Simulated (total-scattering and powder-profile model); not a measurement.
# G(r) of Zn₃Au with X-rays and with neutrons

Zn₃Au in the hexagonal space group P6₃/mmc, with a = 5.464 Å and c = 4.603 Å (computed by DFT). Both functions were computed from this structure, cut at Q = 27 Å⁻¹.

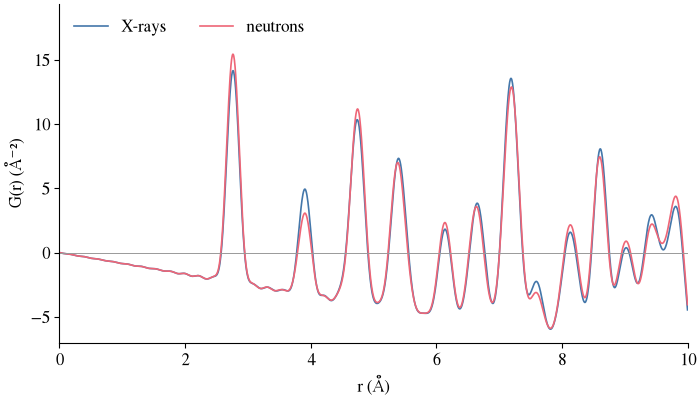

Every pair of atoms contributes at the same distance to both curves, but not with the same weight, since it counts by the product of what both atoms scatter. Au–Au pairs, nearest at 3.91 Å, have a weight of 3.50 with X-rays and 1.53 with neutrons (1 would be a pair of average scatterers). X-rays weigh atoms by their electrons (Au 79 and Zn 30), neutrons by nuclear scattering lengths (Au 7.6 fm and Zn 5.7 fm). The structure is taken as given: this run doesn't tell whether it is the form that the compound takes at room conditions.
